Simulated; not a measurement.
## Mg2Ge (Fm-3m): vibrational entropy S against temperature, fitted and tested on a withheld row

The database entry behind the starting cell differs from later determinations by our own check (0.1 to 0.3 % short, probably kX units), so it need not match the best structure at ambient conditions.

System: Mg2Ge (Fm-3m), 2 Mg and 1 Ge in the cell. Cell as run: a = 4.500, b = 4.500, c = 4.500 Å, angles 60.0, 60.0, 60.0°, 3 atoms. From the study “Mg2Ge (Fm-3m): from the cell to its phonons”.

Method: DFT PBEsol, scalar-relativistic, plane waves, PAW; PAW set soft_1. Settings shared by all rows: cutoff 420 eV, 12×12×12 k-mesh, 4×4×4 q-mesh, Gaussian occupations, smearing width 0.01 eV, PAW set soft 1. The program's warnings: phonon interpolation lacks quadrupole term. Without the field, the optical modes at Γ span 216 to 255 cm⁻¹. These are harmonic frequencies at zero temperature: anharmonic shifts, linewidths and thermal expansion are left out.

Harmonic thermodynamic functions per atom, from the density of states. Interpolated from a 4×4×4 q mesh.

Results; the value marked ? is withheld:

| temperature (K) | vibrational entropy S (J/mol-atom/K) |
| --- | --- |
| 0 | 0.00 |
| 50 | 1.99 |
| 100 | 8.50 |
| 200 | 21.00 |
| 300 | 30.03 |
| 400 | ? |
| 500 | 42.18 |
| 600 | 46.62 |
| 700 | 50.41 |
| 800 | 53.70 |
| 900 | 56.61 |
| 1000 | 59.22 |

Q: Choose a law, fit it, and give the withheld vibrational entropy S (temperature = 400 K).

**Law.** At high temperature the harmonic entropy is S = 3R [ln(T/θ₀) + 1] + b/T², with kθ₀ the geometric mean of ħω, so S − 3R ln T is a straight line in 1/T² (3R = 24.943 J/(mol K), T in K). Only rows from 300 K up are used. In symbols, S − 3R ln T = c0 + c1 (10⁴/T²), with vibrational entropy S in J/mol-atom/K.

**Fit.** Least squares on 7 rows: the means are 0.0338953 for 10⁴/T² and -112.885 for S − 3R ln T; the sums about the means are Sxx = 0.00758787 and Sxy = 0.063211. So c1 = Sxy/Sxx = 8.3305 and c0 = -112.885 − c1 × 0.0338953 = -113.168.

| temperature (K) | 10⁴/T² | S − 3R ln T | computed | fit | computed − fit |
| --- | --- | --- | --- | --- | --- |
| 300 | 0.11111 | -112.2417 | 30.03 | 30.029 | 0.001 |
| 500 | 0.04 | -112.8335 | 42.18 | 42.179 | 0.001 |
| 600 | 0.027778 | -112.9412 | 46.62 | 46.625 | -0.005 |
| 700 | 0.020408 | -112.9962 | 50.41 | 50.408 | 0.002 |
| 800 | 0.015625 | -113.0369 | 53.70 | 53.699 | 0.001 |
| 900 | 0.012346 | -113.0649 | 56.61 | 56.610 | 0.000 |
| 1000 | 0.01 | -113.0829 | 59.22 | 59.218 | 0.002 |

The intercept is 3R (1 − ln θ₀), so θ₀ = exp(1 − c0/3R) = 254 K, or 176 cm⁻¹.

**Prediction.** At temperature = 400 K, 10⁴/T² = 0.0625, the fit gives S − 3R ln T = -112.6473, so the law predicts 36.800 J/mol-atom/K. The computed value is 36.80 J/mol-atom/K, within one unit of its last digit of the prediction. The row lies between fitted rows, so this is an interpolation.

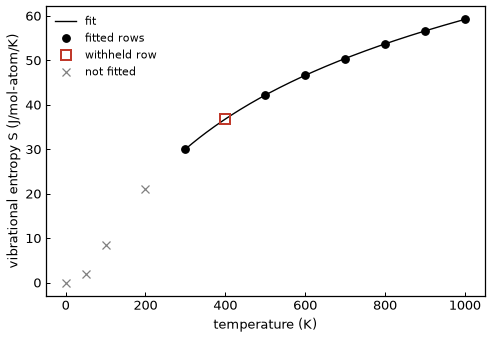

The rows, the fitted law and the withheld row.

The run (DFPT phonons, PBEsol, Mg2Ge, 3 atoms, k-mesh 12×12×12, cutoff 420 eV, q-mesh 4×4×4) took 8.6 min on 4 threads of Arm Neoverse V2, shared host.

[Hosts, paths, dates, database ids (printed as entryN), source tags and the programs' standing remarks are cut or masked in the printed files.]
